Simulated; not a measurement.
## Ni$_{3}$Si: single-point calculation

System: Ni$_{3}$Si (Pm-3m, 4 atoms in the cell).
Method: DFT PBEsol, scalar-relativistic, plane waves, PAW, spin-polarised.

The structure derives from an entry of the Crystallography Open Database. It belongs to a series of runs on one base structure; here: volume 10.364 Å³/atom. Figures and captions count atoms from 1; the log counts them from 0 in places.

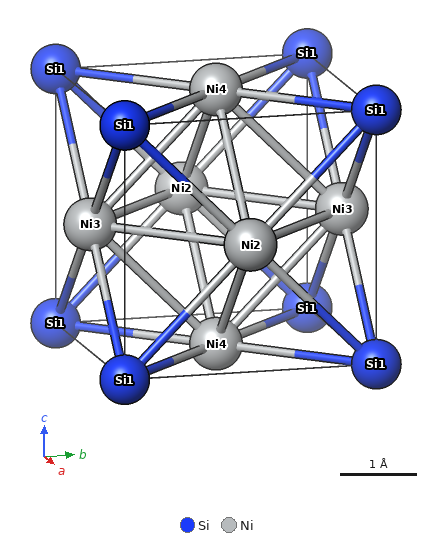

*The structure as given in the input (ball-and-stick view of the cell of the calculation, seen slightly off an axis; atoms are numbered from 1 in the order of the input). An atom can appear more than once, as a periodic image.*

## The input
```yaml
crystal:
  lattice:
    - [3.460956739, 0.0, 0.0]
    - [0.0, 3.460956739, 0.0]
    - [0.0, 0.0, 3.460956739]
  atoms:
    - { symbol: Si, position: [0.0, 0.0, 0.0] }
    - { symbol: Ni, position: [0.0, 0.5, 0.5], spin: 0.05 }
    - { symbol: Ni, position: [0.5, 0.0, 0.5], spin: 0.05 }
    - { symbol: Ni, position: [0.5, 0.5, 0.0], spin: 0.05 }
basis:
  ecutwfc: 420
  ecutrho_ratio: 4
kpoints:
  mp_grid: { grid: [10, 10, 10] }
hamiltonian:
  xc: pbesol
scf:
  occupations: { method: gaussian, width: 0.05 }
output:
  forces: true
  stress: true
  eigenvalues: true
  populations: true
magnetization:
  spin_polarized: true
```

Run as:
```bash
dft run input.yaml --threads 4 --pin off --max-ram 7168MiB --backend cpu --events-out ev --progress --plain --runs-dir out
```

## What the program printed
```
Engine: dft, x86_64-unknown-linux-gnu
Pseudopotentials: kind: paw
Pseudopotential: Si, paw, valence charge 4, recommended cutoff 420 eV (normal), Si.paw
Pseudopotential: Ni, paw, valence charge 18, recommended cutoff 420 eV (normal), Ni.paw
Functional definition: PBEsol
  exchange = pbesol_x
  correlation = pbesol_c
Crystal: 4 atoms, lattice volume = 41.456 Å³
Basis set: ecut = 420 eV, 799 PW (Γ), exchange–correlation on 48×48×48 points (8 copies of the dense FFT grid, shifted against one another)
Bands: 35, of which v1, the nominal top of the filled ones, is band 29 counted from 1 (28 counted from 0)
Symmetry: 48 space group operations
Space group: Pm-3m (ITA 221), of the structure as read, at distance tolerance 3.5e-5 Å
Magnetic group: BNS 221.92 (UNI 1594), of the structure as read, at distance tolerance 3.5e-5 Å
k-points: 56 of 1000
Non-local potential: Si, projectors of the file, l = 0: 2, l = 1: 2, l = 2: 2
Non-local potential: Ni, projectors of the file, l = 0: 3, l = 1: 2, l = 2: 3, l = 3: 1
PAW form: soft (Blöchl's): semilocal exchange-correlation on the pseudo side does not see the compensation charge
PAW frozen core: Si, regenerated for the run's functional, and the local potential with it (the file was generated under x = pbe(κ = 0.804, μ = 0.2195149727645171), c = pbe(β = 0.06672455060314922))
PAW frozen core: Ni, regenerated for the run's functional, and the local potential with it (the file was generated under x = pbe(κ = 0.804, μ = 0.2195149727645171), c = pbe(β = 0.06672455060314922))
PAW one-centre angular grid: Si, 110 points (default); XC on 64 Gauss nodes
PAW one-centre angular grid: Ni, 590 points (default); XC on 64 Gauss nodes
Initial density: superposition of atomic densities (chi_scale 0.1, normalization cell)
Starting moments: Σ|m| = 0.15 μB on 3 of 4 sites
Initial wavefunctions: pseudopotential atomic-orbital guess
Functional: x = pbesol(κ = 0.804, μ = 0.12345679012345678), c = pbesol(β = 0.046)
SCF iter   1: F=—  HF=-18034.814925 eV  |F-HF|=—  |Δ(HF+E_count)|=         —  Δρ=5.22e-2 (↑5.22e-2 ↓4.46e-2)  dr2=2.19e0  dr2_m=7.83e-3  M=0.030 μB ∫|m|=0.043 μB  β_m=0.30  ethr=3.10e-3  ⟨swp⟩=5.2  Hψ=13382  notcnv=0
Mixer restart at iter 1: flushing history
preconditioner: auto → Kerker (q_TF=auto, 2.885 Å⁻¹)  [metal: Δε(μ)=0.020 eV  Ē_g=7.128 eV  σ=0.050 eV  W_gap=0.21  n_scr=18 (ndim 8)  ℏωp=33.6 eV  f_vac=0.000  D(μ)=2.67/eV (n_scr^D=26)]
spin=Collinear: Kerker preconditioning applied to the charge; magnetization (m = ρ↑ − ρ↓) channel mixes plain (no charge-response kernel on spin).
SCF iter   2: F=—  HF=-18034.584383 eV  |F-HF|=—  |Δ(HF+E_count)|=   2.31e-1  Δρ=2.00e-2 (↑1.58e-2 ↓2.00e-2)  dr2=4.12e-1  dr2_m=5.71e-3  M=0.017 μB ∫|m|=0.028 μB  β_m=0.29  ethr=3.10e-3  ⟨swp⟩=2.0  Hψ=6588  notcnv=0  defer=140
SCF iter   3: F=—  HF=-18035.861009 eV  |F-HF|=—  |Δ(HF+E_count)|=    1.28e0  Δρ=1.84e-2 (↑1.41e-2 ↓1.84e-2)  dr2=4.30e-1  dr2_m=3.66e-3  M=0.015 μB ∫|m|=0.024 μB  β_m=0.40  ethr=7.10e-4  ⟨swp⟩=2.0  Hψ=4478  notcnv=0  defer=140
SCF iter   4: F=—  HF=-18037.612528 eV  |F-HF|=—  |Δ(HF+E_count)|=    1.75e0  Δρ=1.76e-2 (↑1.47e-2 ↓1.76e-2)  dr2=4.54e-1  dr2_m=1.07e-3  M=0.014 μB ∫|m|=0.022 μB  β_m=0.39  ethr=7.10e-4  ⟨swp⟩=2.9  Hψ=6133  notcnv=0  defer=140
SCF iter   5: F=—  HF=-18038.261429 eV  |F-HF|=—  |Δ(HF+E_count)|=   6.49e-1  Δρ=6.59e-3 (↑6.59e-3 ↓5.38e-3)  dr2=5.99e-2  dr2_m=7.32e-4  M=0.012 μB ∫|m|=0.019 μB  β_m=0.87  ethr=7.10e-4  ⟨swp⟩=2.9  Hψ=6643  notcnv=0  defer=143
SCF iter   6: F=—  HF=-18038.531613 eV  |F-HF|=—  |Δ(HF+E_count)|=   2.70e-1  Δρ=3.65e-3 (↑3.65e-3 ↓3.58e-3)  dr2=1.24e-2  dr2_m=1.35e-6  M=0.002 μB ∫|m|=0.003 μB  β_m=0.93  ethr=1.03e-4  ⟨swp⟩=3.0  Hψ=6967  notcnv=0  defer=144
SCF iter   7: F=—  HF=-18038.533186 eV  |F-HF|=—  |Δ(HF+E_count)|=   1.57e-3  Δρ=4.66e-4 (↑4.66e-4 ↓4.48e-4)  dr2=2.95e-4  dr2_m=5.73e-8  M=0.000 μB ∫|m|=0.001 μB  β_m=0.97  ethr=2.13e-5  ⟨swp⟩=2.1  Hψ=6375  notcnv=0  defer=143
SCF iter   8: F=—  HF=-18038.533357 eV  |F-HF|=—  |Δ(HF+E_count)|=   1.71e-4  Δρ=2.87e-4 (↑2.87e-4 ↓2.58e-4)  dr2=8.95e-5  dr2_m=8.76e-8  M=0.000 μB ∫|m|=0.000 μB  β_m=0.98  ethr=5.09e-7  ⟨swp⟩=2.0  Hψ=5627  notcnv=0  defer=143
SCF iter   9: F=—  HF=-18038.533354 eV  |F-HF|=—  |Δ(HF+E_count)|=   3.07e-6  Δρ=3.48e-5 (↑2.27e-5 ↓3.48e-5)  dr2=9.62e-7  dr2_m=1.56e-8  M=0.000 μB ∫|m|=0.000 μB  β_m=0.99  ethr=1.54e-7  ⟨swp⟩=2.0  Hψ=5715  notcnv=0  defer=144
SCF iter  10: F=—  HF=-18038.533354 eV  |F-HF|=—  |Δ(HF+E_count)|=   7.44e-8  Δρ=6.77e-6 (↑3.20e-6 ↓6.77e-6)  dr2=3.85e-8  dr2_m=2.91e-9  M=0.000 μB ∫|m|=0.000 μB  β_m=0.99  ethr=1.66e-9  ⟨swp⟩=2.0  Hψ=6669  notcnv=0  defer=144
SCF iter  11: F=—  HF=-18038.533354 eV  |F-HF|=—  |Δ(HF+E_count)|=   2.83e-8  Δρ=6.96e-6 (↑5.20e-6 ↓6.96e-6)  dr2=4.15e-8  dr2_m=3.07e-10  M=0.000 μB ∫|m|=0.000 μB  β_m=0.99  ethr=6.64e-11  ⟨swp⟩=2.2  Hψ=5952  notcnv=0  defer=144
SCF iter  12: F=-18038.533354 eV  HF=-18038.533354 eV  |F-HF|=1.04e-9  |Δ(HF+E_count)|=   4.55e-9  Δρ=1.08e-6 (↑1.08e-6 ↓7.84e-7)  dr2=1.06e-9  dr2_m=8.74e-12  M=0.000 μB ∫|m|=0.000 μB  ethr=6.64e-11  ⟨swp⟩=6.8  Hψ=14549  notcnv=0
SCF 1 converged in 12 iterations: F = -18038.533354 eV  dr2 = 1.06e-9
  greatest PAW one-centre occupation: 1.001 electrons in one spin orbital (limit 2), on the Ni atom at site 2 (counted from 0), in its partial waves of l = 1
```

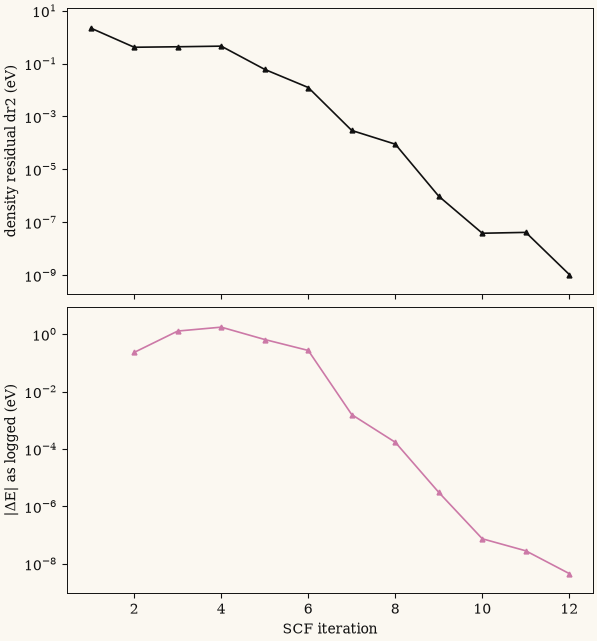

*Convergence of the self-consistent field: density residual dr2 and size of the energy change against the SCF iteration.*

The residual falls almost steadily, with no more than small rises.

```
WARN: the starting moments were not kept: the SCF closed with an absolute magnetisation of 1.0e-5 μB, where they sum to 0.15 μB in size (3 sites). That is at most 0.1 of that sum. Measured as dr2_m measures the in/out step, that magnetisation stands 7.3e-11 eV from none, at or under the dr2_threshold of 1.0e-7 eV: it is no larger than a step whose dr2_m would equal this threshold. The system may hold no moment; this SCF shows only that its start led to no more than that. To try another start: raise the starting moments (crystal.atoms[].spin, magnetization.per_species, magnetization.initial_magnetization, or on a non-collinear deck that types none of these the spinor_matrix: blocks that start its atoms; where the total moment is fixed, keep their sum and leave initial_magnetization as it is; typed ones take the place of any that the run laid by itself, positive ones on a crystal's lanthanoids without a Hubbard term where scf.initial_density.shell_occupations: [] is typed) or, if the notice of its spin-set hold's release reads "site moments contracting" or "site moments show no strong build", lengthen the hold (scf.mixing.spin_hold: { on: { confirm: 4 } }). Each may lead to a state that holds a moment. A second SCF, from the converged charge density, with the starting moments and any scf.initial_density.shell_occupations laid on it anew, would have followed, and was not run: the deck does not ask for one (magnetization.retry_lost_moments is false, the default). To let it run, set magnetization.retry_lost_moments: true and run the deck again, where that key's refused combinations let it; where memory then withholds it, that run's warning says so.
SCF converged after 12 iterations
Magnetization: 0.0000 μB (29.0000 up, 29.0000 down)
Absolute magnetization: 0.0000 μB (∫|ρ↑−ρ↓|, with the PAW one-centre terms)
Spin contamination: 0.0000 ħ² per cell (⟨S²⟩ above its minimum at these occupations)
Per-site moments (μB) at R_I (Å): [(-4.221288494296367e-7, 1.0094972165603242), (2.6219128767557706e-6, 1.0094972165603242), (2.6219128766696735e-6, 1.0094972165603242), (2.6219128767281065e-6, 1.0094972165603242)]
Free energy (F): -18038.533354 eV
Harris-Foulkes:  -18038.533354 eV  (|F-HF|=1.04e-9)
Internal energy: -18038.530642 eV  (E = F + TS)
E sigma→0 (E₀):  -18038.531998 eV
Entropy (-TS):   -0.002712 eV (-0.678 meV/atom)
Fermi energy:    18.187609 eV
--- Per-component energies (eV) ---
  E_band       = -805.659804
  E_kinetic    = 900.191334
  E_local      = -11445.239674  (includes V_loc(G=0)·N_el)
  E_nonlocal   = 1933.469218
  E_hartree    = 4880.950496
  E_xc         = -313.459108
  E_vxc        = -381.948134  (∫ρ·V_xc dr)
  E_paw        = -5284.190510  (= ΣΔE_a)
  E_vpaw       = -1574.039467  (= ΣTr[D̂ρ^β])
  E_aug_tail   = 0.001461  (compensation charges beyond the density's cutoff)
  E_ewald      = -8710.877286
  E_core_change = 0.623427  (= ΣΔE_core)
  E_smearing   = -0.002712  (= −TS)
  E_closure    = 0.000000  (closes the sum)
  Σ components = -18038.533354   (vs F -18038.533354, Δ=0.00e0)
--- Forces (eV/Å), atoms counted from 1 ---
  atom   1  Si    -0.00000000     0.00000000    -0.00000000
  atom   2  Ni     0.00000000     0.00000000     0.00000000
  atom   3  Ni     0.00000000    -0.00000000     0.00000000
  atom   4  Ni    -0.00000000    -0.00000000     0.00000000
  max |Σ_I F_I| component: 6.35e-29 eV/Å
--- Stress (GPa, compression-positive) ---
       -0.013361       0.000000       0.000000
       -0.000000      -0.013361       0.000000
       -0.000000       0.000000      -0.013361
  P = ⅓ Tr σ = -0.0134 GPa (-0.134 kbar)
--- Band table (eV; the first three rows and the last of 112) ---
  k-point 0 ↑: bands = ["-84.7467", "-84.7033", "-84.7033", "-45.3747", "-45.3747", "-45.3747", "-45.3062", "-45.3062", "-45.3062", "-45.1296", "-45.1296", "-45.1296", "5.9141", "13.0201", "13.8724", "13.8724", "14.4233", "14.4233", "14.4233", "16.5670", "16.5670", "16.5670", "17.2304", "17.2304", "17.2304", "17.5723", "17.5723", "17.9219", "18.2549", "18.2549", "18.2549", "23.3867", "24.6951", "24.6951", "28.9805"]
  k-point 1 ↑: bands = ["-84.7457", "-84.7042", "-84.7033", "-45.3725", "-45.3725", "-45.3717", "-45.3069", "-45.3069", "-45.3064", "-45.1331", "-45.1311", "-45.1311", "6.0357", "13.0441", "13.7060", "13.9601", "14.4154", "14.4154", "14.4595", "16.3256", "16.3256", "16.5268", "16.8803", "17.3501", "17.3501", "17.5745", "17.5769", "17.8696", "18.2550", "18.4819", "18.4819", "23.6257", "24.6639", "25.0877", "28.5844"]
  k-point 2 ↑: bands = ["-84.7430", "-84.7069", "-84.7032", "-45.3664", "-45.3664", "-45.3634", "-45.3090", "-45.3090", "-45.3069", "-45.1428", "-45.1352", "-45.1352", "6.3933", "12.7532", "13.5099", "14.2092", "14.3835", "14.3835", "14.5615", "16.0214", "16.0214", "16.4050", "16.4140", "17.3046", "17.3046", "17.4426", "17.5677", "17.7263", "18.2554", "19.1717", "19.1717", "23.7825", "24.5742", "26.2244", "27.3500"]
  k-point 55 ↓: bands = ["-84.7176", "-84.7176", "-84.7176", "-45.4007", "-45.4007", "-45.4007", "-45.3269", "-45.2434", "-45.2434", "-45.2434", "-45.0943", "-45.0943", "9.8382", "13.6611", "13.6611", "13.6611", "14.2867", "14.2867", "14.2867", "15.8596", "15.8596", "15.8596", "16.6825", "16.6825", "16.6825", "16.9015", "16.9015", "17.6048", "18.0064", "18.0064", "18.0064", "19.6229", "22.3595", "22.3595", "22.3595"]
--- Löwdin populations: 4 sites ---
  site symbol       q [e]    m [muB]
     0     Si      4.3766    -0.0000
     1     Ni     17.6388     0.0000
     2     Ni     17.6388     0.0000
     3     Ni     17.6388     0.0000
  spilling = 0.012190 (of n_electrons = 58.000000)
```

## File populations.tsv
```
# site	symbol	l	j	q_up	q_dn
# orbitals = lowdin
# n_electrons = 58.000000
# spilling = 0.012190
0	Si	0_3S	-	0.718375	0.718375
0	Si	1_3P	-	1.469943	1.469944
1	Ni	0_3S	-	0.995905	0.995905
1	Ni	0_4S	-	0.371562	0.371562
1	Ni	1_3P	-	2.998005	2.998005
1	Ni	2_3D	-	4.453919	4.453916
2	Ni	0_3S	-	0.995905	0.995905
2	Ni	0_4S	-	0.371562	0.371562
2	Ni	1_3P	-	2.998005	2.998005
2	Ni	2_3D	-	4.453919	4.453916
3	Ni	0_3S	-	0.995905	0.995905
3	Ni	0_4S	-	0.371562	0.371562
3	Ni	1_3P	-	2.998005	2.998005
3	Ni	2_3D	-	4.453919	4.453916
```

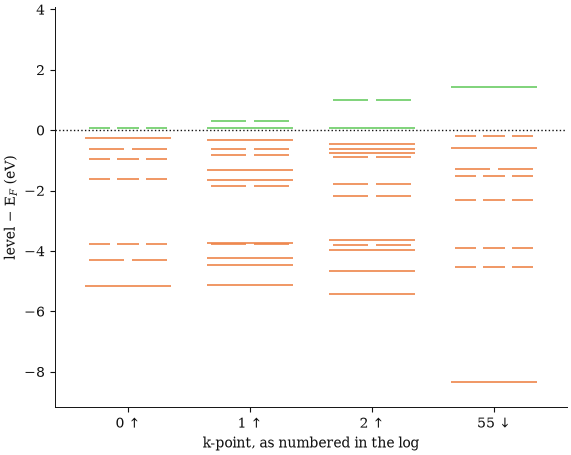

*Kohn–Sham levels near the Fermi level (dotted) at the few k-points that the log prints; levels within 0.02 eV of each other stand side by side.*

The system is metallic on the full mesh.

## Results in brief

| quantity | value |
| --- | --- |
| outcome | converged |
| space group (tolerance 0.01 Å) | Pm-3m (221) |
| electrons treated | 58 |
| free energy | −18038.5334 eV |
| Fermi energy | 18.188 eV |
| gap on the k-point mesh | none (metallic) |
| net moment of the cell | 0.00 μB |
| integrated absolute moment | 0.00 μB |
| pressure | −0.01 GPa |
| largest force (length of the vector) | under 0.001 eV/Å |
| hardware | 4 threads of Intel Xeon (Sapphire Rapids), 32 GiB of memory available, shared host |
| wall time | 2.9 s (CPU time 10 s) |
| peak memory | 0.56 GiB |

## Notes

Warnings of the run: some starting moments were not kept.
